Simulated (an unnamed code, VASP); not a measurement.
# SnO2 (Cassiterite) in two plane-wave programs, part 2 of 2

Aim: how closely do two programs agree when they are given the same cell, functional and k mesh?

VASP 6.6.1 and the unnamed code.

So far. Step 2 (VASP: single point, r2SCAN): The run ends at a pressure of -1.03 GPa, with forces up to 0.089 eV/Å.

### 3. The unnamed code: single point, r2SCAN

Level of this step: the unnamed code beside VASP: Kohn-Sham DFT, plane waves, r2SCAN (unnamed code).

The unnamed code runs on its default PAW (the set named soft_2) files.

The same cell, functional, mesh and smearing now go to the unnamed code, which takes its cutoff from its data sets.

Contents of input.yaml:

```yaml
crystal:
  lattice:
    - [9.476, 0.0, 0.0]
    - [0.0, 9.476, 0.0]
    - [0.0, 0.0, 9.5595]
  atoms:
    - { symbol: O, position: [0.1529580758, 0.1529580758, 0.0] }
    - { symbol: Sn, position: [0.0, 0.0, 0.0] }
    - { symbol: Sn, position: [0.0, 0.0, 0.3333333333] }
    - { symbol: Sn, position: [0.0, 0.0, 0.6666666667] }
    - { symbol: Sn, position: [0.0, 0.5, 0.0] }
    - { symbol: Sn, position: [0.0, 0.5, 0.3333333333] }
    - { symbol: Sn, position: [0.0, 0.5, 0.6666666667] }
    - { symbol: Sn, position: [0.5, 0.0, 0.0] }
    - { symbol: Sn, position: [0.5, 0.0, 0.3333333333] }
    - { symbol: Sn, position: [0.5, 0.0, 0.6666666667] }
    - { symbol: Sn, position: [0.5, 0.5, 0.0] }
    - { symbol: Sn, position: [0.5, 0.5, 0.3333333333] }
    - { symbol: Sn, position: [0.5, 0.5, 0.6666666667] }
    - { symbol: Sn, position: [0.25, 0.25, 0.1666666667] }
    - { symbol: Sn, position: [0.25, 0.25, 0.5] }
    - { symbol: Sn, position: [0.25, 0.25, 0.8333333333] }
    - { symbol: Sn, position: [0.25, 0.75, 0.1666666667] }
    - { symbol: Sn, position: [0.25, 0.75, 0.5] }
    - { symbol: Sn, position: [0.25, 0.75, 0.8333333333] }
    - { symbol: Sn, position: [0.75, 0.25, 0.1666666667] }
    - { symbol: Sn, position: [0.75, 0.25, 0.5] }
    - { symbol: Sn, position: [0.75, 0.25, 0.8333333333] }
    - { symbol: Sn, position: [0.75, 0.75, 0.1666666667] }
    - { symbol: Sn, position: [0.75, 0.75, 0.5] }
    - { symbol: Sn, position: [0.75, 0.75, 0.8333333333] }
    - { symbol: O, position: [0.1529580758, 0.1529580758, 0.3333333333] }
    - { symbol: O, position: [0.1529580758, 0.1529580758, 0.6666666667] }
    - { symbol: O, position: [0.1529580758, 0.6529580758, 0.0] }
    - { symbol: O, position: [0.1529580758, 0.6529580758, 0.3333333333] }
    - { symbol: O, position: [0.1529580758, 0.6529580758, 0.6666666667] }
    - { symbol: O, position: [0.6529580758, 0.1529580758, 0.0] }
    - { symbol: O, position: [0.6529580758, 0.1529580758, 0.3333333333] }
    - { symbol: O, position: [0.6529580758, 0.1529580758, 0.6666666667] }
    - { symbol: O, position: [0.6529580758, 0.6529580758, 0.0] }
    - { symbol: O, position: [0.6529580758, 0.6529580758, 0.3333333333] }
    - { symbol: O, position: [0.6529580758, 0.6529580758, 0.6666666667] }
    - { symbol: O, position: [0.0970419242, 0.4029580758, 0.1666666667] }
    - { symbol: O, position: [0.0970419242, 0.4029580758, 0.5] }
    - { symbol: O, position: [0.0970419242, 0.4029580758, 0.8333333333] }
    - { symbol: O, position: [0.0970419242, 0.9029580758, 0.1666666667] }
    - { symbol: O, position: [0.0970419242, 0.9029580758, 0.5] }
    - { symbol: O, position: [0.0970419242, 0.9029580758, 0.8333333333] }
    - { symbol: O, position: [0.5970419242, 0.4029580758, 0.1666666667] }
    - { symbol: O, position: [0.5970419242, 0.4029580758, 0.5] }
    - { symbol: O, position: [0.5970419242, 0.4029580758, 0.8333333333] }
    - { symbol: O, position: [0.5970419242, 0.9029580758, 0.1666666667] }
    - { symbol: O, position: [0.5970419242, 0.9029580758, 0.5] }
    - { symbol: O, position: [0.5970419242, 0.9029580758, 0.8333333333] }
    - { symbol: O, position: [0.3470419242, 0.3470419242, 0.0] }
    - { symbol: O, position: [0.3470419242, 0.3470419242, 0.3333333333] }
    - { symbol: O, position: [0.3470419242, 0.3470419242, 0.6666666667] }
    - { symbol: O, position: [0.3470419242, 0.8470419242, 0.0] }
    - { symbol: O, position: [0.3470419242, 0.8470419242, 0.3333333333] }
    - { symbol: O, position: [0.3470419242, 0.8470419242, 0.6666666667] }
    - { symbol: O, position: [0.8470419242, 0.3470419242, 0.0] }
    - { symbol: O, position: [0.8470419242, 0.3470419242, 0.3333333333] }
    - { symbol: O, position: [0.8470419242, 0.3470419242, 0.6666666667] }
    - { symbol: O, position: [0.8470419242, 0.8470419242, 0.0] }
    - { symbol: O, position: [0.8470419242, 0.8470419242, 0.3333333333] }
    - { symbol: O, position: [0.8470419242, 0.8470419242, 0.6666666667] }
    - { symbol: O, position: [0.4029580758, 0.0970419242, 0.1666666667] }
    - { symbol: O, position: [0.4029580758, 0.0970419242, 0.5] }
    - { symbol: O, position: [0.4029580758, 0.0970419242, 0.8333333333] }
    - { symbol: O, position: [0.4029580758, 0.5970419242, 0.1666666667] }
    - { symbol: O, position: [0.4029580758, 0.5970419242, 0.5] }
    - { symbol: O, position: [0.4029580758, 0.5970419242, 0.8333333333] }
    - { symbol: O, position: [0.9029580758, 0.0970419242, 0.1666666667] }
    - { symbol: O, position: [0.9029580758, 0.0970419242, 0.5] }
    - { symbol: O, position: [0.9029580758, 0.0970419242, 0.8333333333] }
    - { symbol: O, position: [0.9029580758, 0.5970419242, 0.1666666667] }
    - { symbol: O, position: [0.9029580758, 0.5970419242, 0.5] }
    - { symbol: O, position: [0.9029580758, 0.5970419242, 0.8333333333] }
hamiltonian:
  xc: r2scan
  pseudopotentials: { kind: paw }
kpoints:
  mp_grid: { grid: [2, 2, 2] }
scf:
  occupations: { method: gaussian, width: 0.05 }
  n_extra_bands: 22
output:
  forces: true
  stress: true
  eigenvalues: true
```

On the command line:

```bash
$ dft run input.yaml --threads 16 --pin off --max-ram 36864MiB --backend cpu --events-out ev --progress --plain --runs-dir out
```

Numbers of over 12 decimals in the logs are rounded to 6 here.

Log:

```text
scf.n_extra_bands = 22 over 312 filled bands (N_el = 624.0): the run solves 334 bands
Engine: dft, aarch64-unknown-linux-gnu
Pseudopotentials: kind: paw
Pseudopotential: O, paw, valence charge 6, recommended cutoff 500 eV (meta_gga), O.paw
Pseudopotential: Sn, paw, valence charge 14, recommended cutoff 500 eV (meta_gga), Sn.paw
Functional definition: r2SCAN
  parameter k0 = 0.174
  parameter k1 = 0.065
  parameter a1 = 4.9479
  exchange = r2scan_x(k0 = k0, k1 = k1, a1 = a1)
  correlation = r2scan_c
Crystal: 72 atoms, lattice volume = 858.391 Å³
Basis set: ecut = 500 eV, 21831 PW (Γ), exchange–correlation on 288×288×288 points (64 copies of the dense FFT grid, shifted against one another)
Bands: 334, of which v1, the nominal top of the filled ones, is band 312 counted from 1 (311 counted from 0)
Symmetry: 192 space group operations
Space group: P42/mnm (ITA 136), of the structure as read, at distance tolerance 9.5e-5 Å
k-points: 6 of 8
Non-local potential: O, projectors of the file, l = 0: 2, l = 1: 2, l = 2: 1
Non-local potential: Sn, projectors of the file, l = 0: 2, l = 1: 2, l = 2: 2, l = 3: 2
PAW form: soft (Blöchl's): semilocal exchange-correlation on the pseudo side does not see the compensation charge
PAW frozen core: O, regenerated for the run's functional (the file was generated under x = pbe(κ = 0.804, μ = 0.219515), c = pbe(β = 0.066725))
PAW frozen core: Sn, regenerated for the run's functional (the file was generated under x = pbe(κ = 0.804, μ = 0.219515), c = pbe(β = 0.066725))
PAW one-centre angular grid: O, 302 points (default); XC on 160 Gauss nodes
PAW one-centre angular grid: Sn, 590 points (default); XC on 249 of its mesh's 2787 points in the sphere
Initial density: superposition of atomic densities (neutral atoms: chi_scale 0, normalization atom), corrected by the library's trained network
Initial wavefunctions: pseudopotential atomic-orbital guess
Functional: x = r2scan, c = r2scan; τ floored in thin density (d = 2e-4 eV/Å³)
SCF iter   1: F=—  HF=-172227.718368 eV  |F-HF|=—  |Δ(HF+E_count)|=         —  Δρ=1.02e-2  dr2=6.28e-1  dr2_τ=3.34e0  ethr=1.77e-3  ⟨swp⟩=5.0  Hψ=8115  notcnv=0  defer=13
preconditioner: auto → Resta (q_TF=auto, 2.587 Å⁻¹)  ε∞=4.1  [insulator: Δε(μ)=1.978 eV  Ē_g=17.983 eV  σ=0.050 eV  W_gap=1.00  n_scr=250 (ndim 8)  ℏωp=31.7 eV  f_vac=0.025  D(μ)=0.00/eV (n_scr^D=0)  ε∞_Penn≈4.1]
SCF iter   2: F=—  HF=-172229.029720 eV  |F-HF|=—  |Δ(HF+E_count)|=    1.31e0  Δρ=6.25e-3  dr2=2.02e-1  dr2_τ=9.75e-3  ethr=1.01e-4  ⟨swp⟩=2.0  Hψ=3678  notcnv=0  defer=101
SCF iter   3: F=—  HF=-172229.012856 eV  |F-HF|=—  |Δ(HF+E_count)|=   1.69e-2  Δρ=7.45e-4  dr2=2.73e-3  dr2_τ=5.33e-4  ethr=3.23e-5  ⟨swp⟩=2.0  Hψ=2798  notcnv=0  defer=101
SCF iter   4: F=—  HF=-172229.014585 eV  |F-HF|=—  |Δ(HF+E_count)|=   1.73e-3  Δρ=2.73e-4  dr2=7.78e-4  dr2_τ=4.54e-5  ethr=4.38e-7  ⟨swp⟩=2.0  Hψ=3775  notcnv=0  defer=101
SCF iter   5: F=—  HF=-172229.014498 eV  |F-HF|=—  |Δ(HF+E_count)|=   8.73e-5  Δρ=9.86e-5  dr2=8.27e-5  dr2_τ=6.18e-6  ethr=1.25e-7  ⟨swp⟩=2.0  Hψ=3030  notcnv=0  defer=101
SCF iter   6: F=—  HF=-172229.015128 eV  |F-HF|=—  |Δ(HF+E_count)|=   6.30e-4  Δρ=1.88e-5  dr2=4.48e-6  dr2_τ=2.08e-7  ethr=1.33e-8  ⟨swp⟩=2.0  Hψ=2813  notcnv=0  defer=101
SCF iter   7: F=—  HF=-172229.015128 eV  |F-HF|=—  |Δ(HF+E_count)|=   1.18e-7  Δρ=3.45e-6  dr2=1.28e-7  dr2_τ=6.12e-9  ethr=7.18e-10  ⟨swp⟩=2.0  Hψ=3370  notcnv=0  defer=101
SCF iter   8: F=-172229.015128 eV  HF=-172229.015128 eV  |F-HF|=2.33e-10  |Δ(HF+E_count)|=   3.16e-8  Δρ=5.40e-7  dr2=2.70e-9  dr2_τ=9.15e-11  ethr=1.60e-11  ⟨swp⟩=10.0  Hψ=8466  notcnv=0
SCF 1 converged in 8 iterations: F = -172229.015128 eV  dr2 = 2.70e-9
  greatest PAW one-centre occupation: 0.996 electrons in one spin orbital (limit 2), on the Sn atom at site 24 (counted from 0), in its partial waves of l = 2
SCF converged after 8 iterations
Free energy (F): -172229.015128 eV
Harris-Foulkes:  -172229.015128 eV  (|F-HF|=2.33e-10)
Internal energy: -172229.015128 eV  (E = F + TS)
E sigma→0 (E₀):  -172229.015128 eV
Fermi energy:    10.051261 eV
--- Per-component energies (eV) ---
  E_band       = -1853.567308
  E_kinetic    = 13052.758865
  E_local      = -34311.436604  (includes V_loc(G=0)·N_el)
  E_nonlocal   = 1581.903031
  E_hartree    = 17925.126433
  E_xc         = -12435.837475
  E_vxc        = -7480.143018  (∫ρ·V_xc dr)
  E_paw        = -107842.001295  (= ΣΔE_a)
  E_vpaw       = -11018.350031  (= ΣTr[D̂ρ^β])
  E_aug_tail   = 0.047956  (compensation charges beyond the density's cutoff)
  E_vtau       = 471.395710  (kinetic-family band-sum trace: ∫τ·v_τ [+ j·A + Jᵃ·Aᵃ] dr)
  E_ewald      = -50215.690550
  E_core_change = 16.114512  (= ΣΔE_core)
  E_smearing   = -0.000000  (= −TS)
  E_closure    = 0.000000  (closes the sum)
  Σ components = -172229.015128   (vs F -172229.015128, Δ=0.00e0)
--- Forces (eV/Å), atoms counted from 1 ---
  atom   1  O     -0.03516406    -0.03516406     0.00000000
  atom   2  Sn     0.00000000    -0.00000000    -0.00000000
  atom   3  Sn     0.00000000    -0.00000000    -0.00000000
  atom   4  Sn     0.00000000    -0.00000000    -0.00000000
  atom   5  Sn     0.00000000    -0.00000000    -0.00000000
  atom   6  Sn     0.00000000    -0.00000000    -0.00000000
  atom   7  Sn     0.00000000    -0.00000000    -0.00000000
  atom   8  Sn     0.00000000     0.00000000    -0.00000000
  atom   9  Sn    -0.00000000     0.00000000    -0.00000000
  atom  10  Sn     0.00000000     0.00000000    -0.00000000
  atom  11  Sn     0.00000000     0.00000000    -0.00000000
  atom  12  Sn     0.00000000     0.00000000    -0.00000000
  atom  13  Sn     0.00000000     0.00000000    -0.00000000
  atom  14  Sn     0.00000000     0.00000000     0.00000000
  atom  15  Sn     0.00000000    -0.00000000    -0.00000000
  atom  16  Sn     0.00000000     0.00000000     0.00000000
  atom  17  Sn     0.00000000     0.00000000    -0.00000000
  atom  18  Sn     0.00000000     0.00000000     0.00000000
  atom  19  Sn     0.00000000     0.00000000     0.00000000
  atom  20  Sn     0.00000000    -0.00000000    -0.00000000
  atom  21  Sn     0.00000000    -0.00000000    -0.00000000
  atom  22  Sn     0.00000000    -0.00000000     0.00000000
  atom  23  Sn     0.00000000    -0.00000000    -0.00000000
  atom  24  Sn     0.00000000    -0.00000000    -0.00000000
[...]
atom  65  O     -0.03516406     0.03516406     0.00000000
  atom  66  O     -0.03516406     0.03516406     0.00000000
  atom  67  O     -0.03516406     0.03516406    -0.00000000
  atom  68  O     -0.03516406     0.03516406     0.00000000
  atom  69  O     -0.03516406     0.03516406     0.00000000
  atom  70  O     -0.03516406     0.03516406     0.00000000
  atom  71  O     -0.03516406     0.03516406     0.00000000
  atom  72  O     -0.03516406     0.03516406    -0.00000000
  max |Σ_I F_I| component: 4.93e-16 eV/Å
--- Stress (GPa, compression-positive) ---
        2.778089       0.000000      -0.000000
        0.000000       2.778089      -0.000000
       -0.000000      -0.000000       3.583661
  P = ⅓ Tr σ = 3.0466 GPa (30.466 kbar)
--- Band table (eV; the first three rows and the last of 6) ---
  k-point 0: bands = [... 308 lower, 8.4592, 8.4592, 8.4592, 9.0848, 11.0178, 14.2292, 14.2292, 14.2292, ... 18 higher]
  k-point 1: bands = [... 308 lower, 8.4226, 8.4226, 8.8482, 8.8482, 12.4788, 12.4788, 14.7473, 14.7473, ... 18 higher]
  k-point 2: bands = [... 308 lower, 8.3481, 8.3481, 8.8014, 8.8014, 12.2782, 12.2782, 14.4517, 14.4517, ... 18 higher]
  k-point 5: bands = [... 308 lower, 8.6695, 8.6695, 8.6695, 8.6695, 13.7760, 13.7760, 13.7760, 13.7760, ... 18 higher]
```

Wall time 22 s (16 threads of Arm Neoverse V2, shared host); peak memory 11 GiB.

The column dr2 measures how far the density is from self-consistency, as an energy; F and HF (Harris–Foulkes) agree once it is small.

The run ends at a pressure of 3.05 GPa, with forces up to 0.050 eV/Å.

### 4. Side by side

Known differences besides the PAW data sets themselves: VASP keeps PBE cores, the unnamed code makes them for the functional; the cutoff is 500 eV in the unnamed code and 400 eV in VASP (PREC = Accurate, projectors in real space). Total energies have different zeros and are not compared.

Compared:

```csv
quantity,unnamed code,VASP,difference
pressure (GPa),3.05,-1.03,+4.08
gap on the k mesh (eV),1.933,1.957,-0.024
```

Forces on 10 of the 72 atoms, picked by the larger force of the two programs (eV/Å; atoms numbered as in POSCAR):

```csv
atom,"unnamed code x, y, z","VASP x, y, z"
O26,"-0.035, -0.035, 0.000","-0.063, -0.063, 0.000"
O27,"-0.035, -0.035, 0.000","-0.063, -0.063, 0.000"
O46,"0.035, -0.035, 0.000","0.063, -0.063, 0.000"
O48,"0.035, -0.035, 0.000","0.063, -0.063, 0.000"
O53,"0.035, 0.035, 0.000","0.063, 0.063, 0.000"
O57,"0.035, 0.035, 0.000","0.063, 0.063, 0.000"
O59,"0.035, 0.035, 0.000","0.063, 0.063, 0.000"
O60,"0.035, 0.035, 0.000","0.063, 0.063, 0.000"
O70,"-0.035, 0.035, 0.000","-0.063, 0.063, 0.000"
O72,"-0.035, 0.035, 0.000","-0.063, 0.063, 0.000"
```

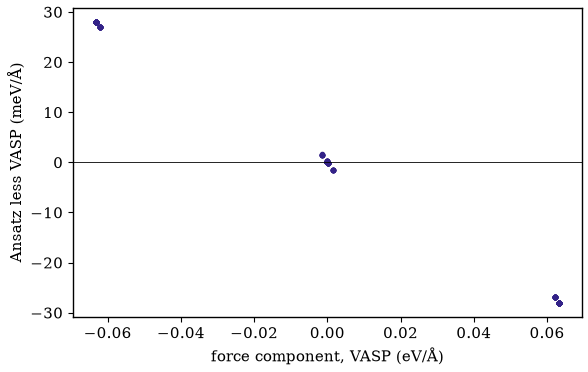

Difference of the force components against their size.

The forces differ by 18 meV/Å r.m.s., which is 44.0 % of the r.m.s. force of 0.04 eV/Å (both taken over all components). The unnamed code's pressure holds a Pulay correction of 0.08 GPa; VASP's holds none.

### 5. Further runs

The difference is large enough to ask for its cause, so further runs change the set-up of one program at a time, as the table lists.

```csv
run,r.m.s. force difference (meV/Å)
as above,18
"cores kept as stored, as VASP does",18
The unnamed code's larger PAW set (cutoff 900 eV),18
```

Wall times of the further runs, in the table's order: the unnamed code 23 s and the unnamed code 1.7 min, on 16 threads of Arm Neoverse V2, shared host.

### 6. What came out

```yaml
r_m_s_force_difference_single_point_r2scan: 18 meV/Å
difference_in_pressure_single_point_r2scan: 4.1 GPa
```

The difference in pressure is 4.1 GPa (single point, r2SCAN), beyond the 1 GPa picked in this series as the mark of a large difference. Also far apart in the single point, r2SCAN pair: the difference in pressure, 4.1 GPa. For single point, r2SCAN: no further run halves the r.m.s. force difference; only the unnamed code's side was varied. 1 further run on this material is not shown. How closely two codes agree says nothing of how well the functional describes the real material.

[Lines on the potential files, build, host, timing and source positions are cut from VASP's logs without a mark.]

[Logs are printed without paths, hosts, clocks, repeated set-up lines and the standing remarks that a program may print on its own settings, such as how far it seeks lower states.]

[Hosts, paths, dates, database ids (printed as entryN), source tags and the programs' standing remarks are cut or masked in the printed files.]
